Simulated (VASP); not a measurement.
# The band structure of CuTe

CuTe in the orthorhombic space group Pmmn, a = 3.197 Å, b = 4.146 Å and c = 7.048 Å. The bands below were calculated in VASP with the r²SCAN functional (10 × 7 × 5 k-points). Zero is the Fermi level.

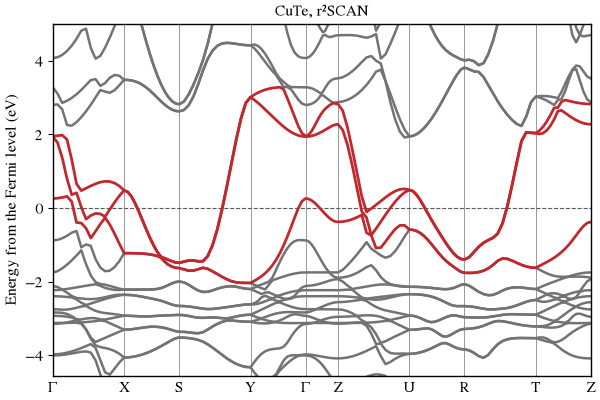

There is no gap: three bands pass through the Fermi level on the path. The lowest of them runs from −2.04 eV at Y to 0.31 eV between Γ and X (about 20 % of the way from Γ). Another, higher up, runs from −1.49 eV at S to 3.01 eV at Y. No spin–orbit coupling is included, which for Te changes the bands noticeably.

Measured cost: 3.7 min on 4 MPI ranks of Intel Xeon Platinum 8375C at 2.90GHz (Ice Lake), shared host (VASP, SCF and bands, r2SCAN, CuTe, 4 atoms, k-mesh 10×7×5, cutoff 400 eV).
